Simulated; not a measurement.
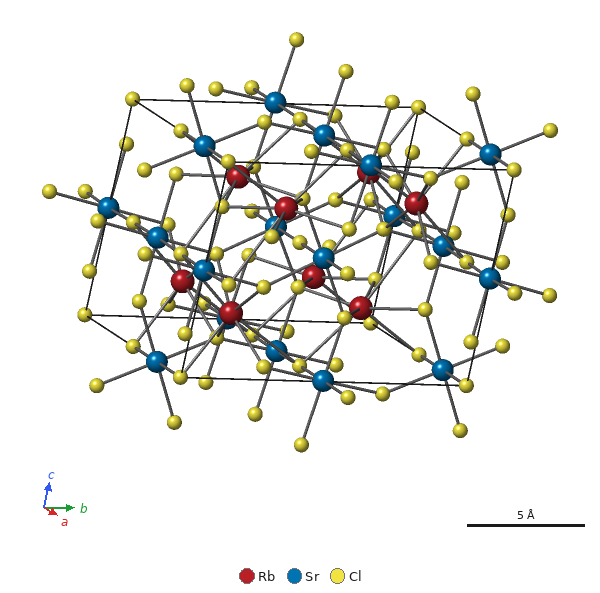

Figure 1. The structure as given in the input (ball-and-stick view of the cell of the calculation, seen slightly off an axis; bonded neighbours outside the cell are drawn too).

**Single-point calculation of Rb8Sr7Cl24 (part 1 of 2)**

The run: single-point calculation of Rb8Sr7Cl24 (defect cell, 39 atoms in the cell). Method and program: DFT PBE, scalar-relativistic, plane waves, PAW, spin-polarised.

The structure derives from a Materials Project entry.

Input file:
```yaml
crystal:
  lattice:
    - [0.0, 0.0, 11.431642]
    - [-7.734406, 7.734406, 5.715821]
    - [-7.734406, -7.734406, 5.715821]
  atoms:
    - { symbol: Rb, position: [0.2292542107, 0.7894351276, 0.7583759761] }
    - { symbol: Rb, position: [0.7231743615, 0.790176525, 0.7569267155] }
    - { symbol: Rb, position: [0.2714298072, 0.2094657889, 0.2429747102] }
    - { symbol: Rb, position: [0.7767769999, 0.2101752655, 0.2417211712] }
    - { symbol: Rb, position: [-0.0126854545, 0.2414489685, 0.7893678584] }
    - { symbol: Rb, position: [0.4812732413, 0.2422750046, 0.7899152885] }
    - { symbol: Rb, position: [0.0182356881, 0.758457326, 0.2100026196] }
    - { symbol: Rb, position: [0.5132106076, 0.7578112721, 0.2099079781] }
    - { symbol: Sr, position: [0.749420175, 1.03675e-05, 0.0001431024] }
    - { symbol: Sr, position: [0.249782654, 0.5000858044, 0.5001849164] }
    - { symbol: Sr, position: [0.7498313663, 0.5001606328, 0.4999059814] }
    - { symbol: Sr, position: [0.4967890025, 0.0033377519, 0.5026934452] }
    - { symbol: Sr, position: [0.0024806559, -0.0029796997, 0.4977726794] }
    - { symbol: Sr, position: [0.5004754992, 0.5022171293, -0.0034136008] }
    - { symbol: Sr, position: [-0.0006430174, 0.4976834521, 0.0034018466] }
    - { symbol: Cl, position: [-0.0035865042, -6.1449e-06, 1.94248e-05], spin: 0.08 }
    - { symbol: Cl, position: [0.5033049956, -0.0002070082, -0.0001605588], spin: 0.09 }
    - { symbol: Cl, position: [-0.0002909774, 0.5000000985, 0.500340974], spin: 0.01 }
    - { symbol: Cl, position: [0.4997728203, 0.5000891954, 0.5001459308], spin: 0.01 }
    - { symbol: Cl, position: [0.2484685673, 0.0014244462, 0.5011963118] }
    - { symbol: Cl, position: [0.7493947268, 0.0004410131, 0.5005055569] }
    - { symbol: Cl, position: [0.2493986288, 0.5016699586, -0.0009607769] }
    - { symbol: Cl, position: [0.7501774301, 0.4989122552, 0.0006605025] }
    - { symbol: Cl, position: [0.5767832232, 0.7522687929, 0.59372792], spin: 0.09 }
    - { symbol: Cl, position: [0.0817206539, 0.7499550747, 0.586669432], spin: 0.04 }
    - { symbol: Cl, position: [0.5865817878, 0.2518135048, 0.0737300853], spin: 0.02 }
    - { symbol: Cl, position: [0.0848818782, 0.2479962168, 0.0829849113], spin: 0.25 }
    - { symbol: Cl, position: [0.4183883901, 0.2503391314, 0.413378073], spin: 0.03 }
    - { symbol: Cl, position: [0.9227821865, 0.247921264, 0.4056669393], spin: 0.09 }
    - { symbol: Cl, position: [0.4159592872, 0.7519413104, 0.9177662034], spin: 0.24 }
    - { symbol: Cl, position: [0.9115425057, 0.7479950517, 0.9268994804], spin: 0.02 }
    - { symbol: Cl, position: [0.3328351054, 0.0815673717, 0.752609669], spin: 0.24 }
    - { symbol: Cl, position: [0.8387634762, 0.0735777892, 0.7482921951], spin: 0.02 }
    - { symbol: Cl, position: [0.3293768314, 0.5934766446, 0.2477297211], spin: 0.09 }
    - { symbol: Cl, position: [0.8313047077, 0.5871053354, 0.2501066333], spin: 0.04 }
    - { symbol: Cl, position: [0.6601583958, 0.9265149548, 0.252039661], spin: 0.02 }
    - { symbol: Cl, position: [0.1672952706, 0.9179335925, 0.2482154221], spin: 0.24 }
    - { symbol: Cl, position: [0.6688676713, 0.4129786867, 0.7494752354], spin: 0.04 }
    - { symbol: Cl, position: [0.1702208549, 0.4064879257, 0.7525383511], spin: 0.09 }
magnetization:
  spin_polarized: true
basis:
  ecutwfc: 420
  fft_grid_basis: typed
kpoints:
  mp_grid: { grid: [1, 1, 1] }
hamiltonian:
  xc: pbe
scf:
  occupations: { method: gaussian, width: 0.05 }
  n_extra_bands: 15
output:
  forces: true
  stress: false
  eigenvalues: true
  bader: false
  write_density: false
  volumetric_format: npy
  populations: true
  band_densities:
    - { e_range: [-0.25, 0.25] }
    - { e_range: [-1.2, 0.0] }
    - { e_range: [0.0, 1.2] }
    - { e_range: [4.95, 5.02] }
    - { e_range: [6.0, 6.07] }
  dos:
    e_range: [-30, 8]
    de: 0.02
    method: { smearing: { sigma: 0.03, scheme: gaussian } }
    projected: { site_lists: { Cl: [Cl], Rb: [Rb], Sr: [Sr] } }
checkpoint:
  read: start.run
  write: ck
  compress: false
  write_wavefunctions: false
  write_every: 100000
```

Run as:
```bash
dft run input.yaml --threads 4 --pin off --max-ram 10240MiB --backend cpu --events-out ev --progress --plain --runs-dir out
```

Output:
```
Warning: the band count 170 (scf.n_extra_bands) hosts the net moment |M| = 1.7500 μB (N_el = 310) but caps the reachable moment at 2·n_bands − N_el = 30.0000 μB, below the 195 bands that the automatic rule leaves for it — a moment growing past the seed, or the majority channel's smearing tail, pins there with fewer empty majority states than that count leaves; raise or omit scf.n_extra_bands unless the cap is intended
Warning: checkpoint.read: spin seed differs: saved e293524f8380…, current 5633a61e0b07…; the loaded state replaces the seed-built initial guess (but the starting_ns of a DFT+U solve that opens without the state's occupation matrices), so the run may converge into the producing seed's basin, or, where the symmetry group that follows from this deck's starting moments and starting_ns does not hold the saved magnetisation, lose that magnetisation at its first build. Where atoms have moved since the state was saved, this difference can also decide whether moments are moved with them. A self-consistent run of this deck without the state starts from its starting moments and, under a DFT+U term, its starting_ns
scf.n_extra_bands = 15 over 155 filled bands (N_el = 310.0): the run solves 170 bands
Engine: dft, aarch64-unknown-linux-gnu
Pseudopotentials: kind: paw
Pseudopotential: Rb, paw, valence charge 9, recommended cutoff 420 eV (normal), Rb.paw
Pseudopotential: Sr, paw, valence charge 10, recommended cutoff 420 eV (normal), Sr.paw
Pseudopotential: Cl, paw, valence charge 7, recommended cutoff 420 eV (normal), Cl.paw
Functional definition: PBE
  parameter kappa = 0.804
  parameter beta = 0.06672455060314922
  exchange = pbe_x(kappa = kappa, mu = beta*pi^2/3)
  correlation = pbe_c(beta = beta)
Crystal: 39 atoms, lattice volume = 1367.705 Å³
Basis set: ecut = 420 eV, 26675 PW (Γ), exchange–correlation on 160×180×180 points (8 copies of the dense FFT grid, shifted against one another)
Bands: 170, of which v1, the nominal top of the filled ones, is band 155 counted from 1 (154 counted from 0)
Symmetry: 1 space group operations
Space group: P1 (ITA 1), of the structure as read, at distance tolerance 1.1e-4 Å
Magnetic group: BNS 1.1 (UNI 1), of the structure as read, at distance tolerance 1.1e-4 Å
k-points: 1
Non-local potential: Rb, projectors of the file, l = 0: 3, l = 1: 2, l = 2: 2
Non-local potential: Sr, projectors of the file, l = 0: 3, l = 1: 2, l = 2: 2
Non-local potential: Cl, projectors of the file, l = 0: 2, l = 1: 2, l = 2: 2
PAW form: soft (Blöchl's): semilocal exchange-correlation on the pseudo side does not see the compensation charge
PAW one-centre angular grid: Rb, 110 points (default); XC on 64 Gauss nodes
PAW one-centre angular grid: Sr, 110 points (default); XC on 64 Gauss nodes
PAW one-centre angular grid: Cl, 110 points (default); XC on 64 Gauss nodes
Initial density: read from a saved state, or passed on in memory by an earlier SCF of this step, an earlier step, the calling program or the single point that the run made first
Stability of the state it starts from, as read at its close in the collinear treatment: not read negative (Ritz values of 1 − χ₀K, real part plus size of imaginary part, from 0.96 to 1.0, by its mixing steps under no symmetry); its run was given moments
Starting moments: Σ|m| = 1.75 μB on 20 of 39 sites; this step starts from the density that it was given
Initial wavefunctions: pseudopotential atomic-orbital guess
Functional: x = pbe(κ = 0.804, μ = 0.2195149727645171), c = pbe(β = 0.06672455060314922)
iter 1 solved again at ethr=5.82e-8 eV; its pass at ethr=3.10e-3 eV (dr2=1.80e-4 eV) is discarded
SCF iter   1: F=—  HF=-76937.553563 eV  |F-HF|=—  |Δ(HF+E_count)|=         —  Δρ=4.72e-7 (↑2.64e-7 ↓4.72e-7)  dr2=5.49e-9  dr2_m=6.34e-10  M=2.000 μB ∫|m|=2.066 μB  β_m=0.30  ethr=5.82e-8  ⟨swp⟩=4.0  Hψ=3756  notcnv=0
eigensolver tolerance schedule: the retry pair's looser diagonalisation over-reported the residual by 32850.18 of it (diagonalisation noise at 1.61 of the residual, at the tolerance the schedule requests for it); recorded, not acted on — ethr = c·dr2/N_el stays at c = 1.0e-1
preconditioner: auto → Resta (q_TF=auto, 2.130 Å⁻¹)  ε∞=2.9  [insulator: Δε(μ)=0.075 eV  Ē_g=12.229 eV  σ=0.050 eV  W_gap=0.71  n_scr=238 (ndim 8)  ℏωp=16.8 eV  f_vac=0.102  D(μ)=24.03/eV (n_scr^D=142)  ε∞_Penn≈2.9]
spin=Collinear: Resta preconditioning applied to the charge; magnetization (m = ρ↑ − ρ↓) channel mixes plain (no charge-response kernel on spin).
SCF iter   2: F=—  HF=-76937.552902 eV  |F-HF|=—  |Δ(HF+E_count)|=   6.61e-4  Δρ=9.95e-7 (↑1.10e-7 ↓9.95e-7)  dr2=5.12e-8  dr2_m=2.90e-9  M=2.000 μB ∫|m|=2.066 μB  β_m=0.30  ethr=1.77e-12  ⟨swp⟩=6.0  Hψ=1834  notcnv=0
SCF iter   3: F=—  HF=-76937.552902 eV  |F-HF|=—  |Δ(HF+E_count)|=  9.17e-10  Δρ=6.14e-7 (↑1.02e-7 ↓6.14e-7)  dr2=1.35e-8  dr2_m=1.20e-9  M=2.000 μB ∫|m|=2.066 μB  β_m=0.22  ethr=1.77e-12  ⟨swp⟩=2.0  Hψ=549  notcnv=0
SCF iter   4: F=-76937.552902 eV  HF=-76937.552902 eV  |F-HF|=9.75e-10  |Δ(HF+E_count)|=  1.89e-10  Δρ=2.57e-7 (↑8.53e-8 ↓2.57e-7)  dr2=1.92e-9  dr2_m=2.12e-10  M=2.000 μB ∫|m|=2.066 μB  ethr=1.77e-12  ⟨swp⟩=1.5  Hψ=349  notcnv=0
SCF 1 converged in 4 iterations: F = -76937.552902 eV  dr2 = 1.92e-9
  greatest PAW one-centre occupation: 0.987 electrons in one spin orbital (limit 2), on the Sr atom at site 8 (counted from 0), in its partial waves of l = 0
```

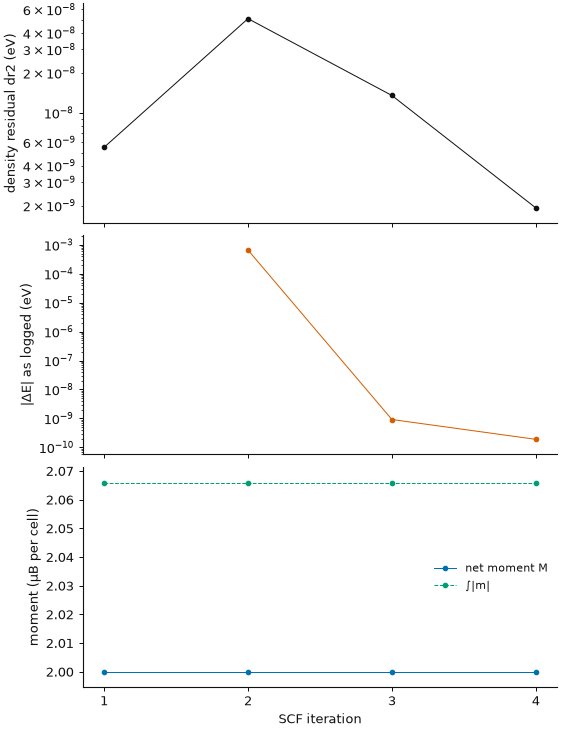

Figure 2. Convergence of the self-consistent field: density residual dr2, size of the energy change and magnetic moment against the SCF iteration. The residual comes down, with one marked jump up, by a factor of about 9, at step 2. The net moment stays at 2.0 μB per cell.

```
NSCF: frozen V_eff on 1 k-points
SCF converged after 4 iterations
Magnetization: 1.9999 μB (156.0000 up, 154.0000 down)
Absolute magnetization: 2.0649 μB (∫|ρ↑−ρ↓|, with the PAW one-centre terms)
Spin contamination: 0.0017 ħ² per cell (⟨S²⟩ above its minimum at these occupations)
Per-site moments (μB) at R_I (Å): [(4.170285074569196e-5, 1.3818911278890158), (4.594860014432601e-5, 1.3788087425366395), (3.03102624674001e-5, 1.3823861206452424), (3.0439790487946698e-5, 1.3805153441583216), (4.732030576010488e-5, 1.380841909060351), (4.4535419895979206e-5, 1.384061325400849), (3.5896990716503596e-5, 1.3834933277483294), (3.86617191477586e-5, 1.3802776883670496), (0.0015059991032794616, 1.1617987166986596), (-0.00018582686179561186, 1.1787577990475924), (-0.00018583517503785785, 1.1787673856473453), (-0.00036852924452531865, 1.1790600123941994), (-0.00038199151164769365, 1.1786937729270244), (-0.00036125220599649986, 1.1795275202442648), (-0.00039102186660015407, 1.1784993564376904), (0.08289604534543622, 1.164379527619113), (0.085231511566043, 1.1617987166986596), (0.006609898568888929, 1.1789601305520936), (0.006865516935513264, 1.1787577990475924), (0.0028569431613719, 1.1786937729270244), (0.0028565690596680715, 1.1790966546440416), (0.0028015708499272442, 1.1784993564376904), (0.0029541503352703644, 1.1786633929674992), (0.08922632751579834, 1.204981579753021), (0.03565039383371346, 1.1847147401701852), (0.02098982263039803, 1.18221649400825), (0.24822972652570824, 1.1824231238184473), (0.03487912977112648, 1.1850862473613981), (0.0934379836234026, 1.2059269885511112), (0.2438454193910085, 1.181547506355003), (0.021435787871005432, 1.180975913519737), (0.24392657960462089, 1.1815669881412378), (0.021106677812199125, 1.1819382599823751), (0.09086287463087525, 1.2056435064354207), (0.03547806490071001, 1.1839897101867285), (0.021131613235458736, 1.1828688453192082), (0.24346886286904348, 1.181186061867022), (0.035510841280518374, 1.185432749348573), (0.08952248917471738, 1.2043584169562)]
Free energy (F): -76937.552902 eV
Harris-Foulkes:  -76937.552902 eV  (|F-HF|=9.75e-10)
Internal energy: -76937.522870 eV  (E = F + TS)
E sigma→0 (E₀):  -76937.537886 eV
Entropy (-TS):   -0.030032 eV (-0.770 meV/atom)
Fermi energy:    0.980882 eV
--- Per-component energies (eV) ---
  E_band       = -2266.733564
  E_kinetic    = 7129.073796
  E_local      = -16899.067541  (includes V_loc(G=0)·N_el)
  E_nonlocal   = 3481.549715
  E_hartree    = 4848.638598
  E_xc         = -4839.046774
  E_vxc        = -5169.700763  (∫ρ·V_xc dr)
  E_paw        = -55629.992559  (= ΣΔE_a)
  E_vpaw       = -505.867339  (= ΣTr[D̂ρ^β])
  E_aug_tail   = 0.002139  (compensation charges beyond the density's cutoff)
  E_ewald      = -15028.680243
  E_smearing   = -0.030032  (= −TS)
  E_closure    = -0.000000  (closes the sum)
  Σ components = -76937.552902   (vs F -76937.552902, Δ=0.00e0)
```

The run behind this (39 atoms in its input) took 24 s of wall time on 4 threads of Arm Neoverse V2, with a peak memory of 2.4 GiB. The machine was shared with other jobs. The program was a development build.
